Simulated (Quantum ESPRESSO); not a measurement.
# Atoms in SiC

SiC in the hexagonal space group P6₃mc; a = 3.064 Å and c = 15.031 Å. This is the relaxed structure, by PBEsol with D3(BJ) dispersion in Quantum ESPRESSO.

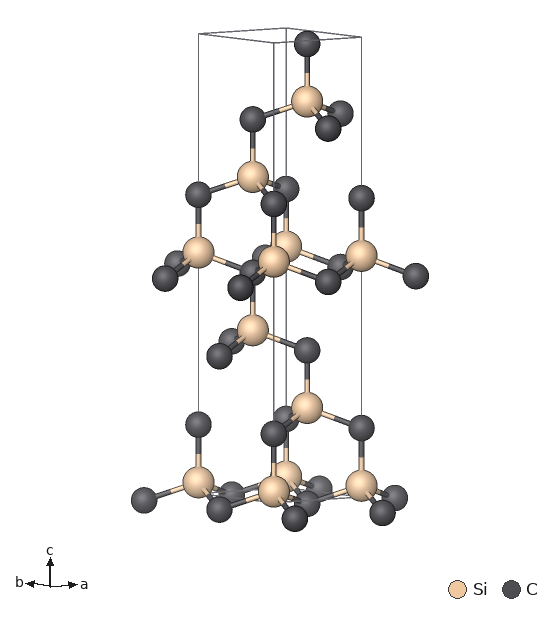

Thin lines mark the conventional cell. Atoms beyond the cell are drawn where they complete the neighbours of those inside.

**How many C atoms surround each Si, and how are they arranged?** Four C, at the corners of a regular tetrahedron, 1.87–1.88 Å away.

**And seen from C: to which atoms is it bound?** To four Si.

**Which formula do these two numbers give?** Each Si has 4 bonds to C and each C has 4 to Si, so there is 4/4 = 1 C for each Si: SiC.

Measured cost: 7 min on 4 MPI ranks of Arm Neoverse V2, shared host (Quantum ESPRESSO's pw.x, cell relaxation, PBEsol+D3(BJ), SiC, 12 atoms, k-mesh 8×8×2, cutoff 612.3 eV).

[This study's Quantum ESPRESSO runs used version 7.5.]
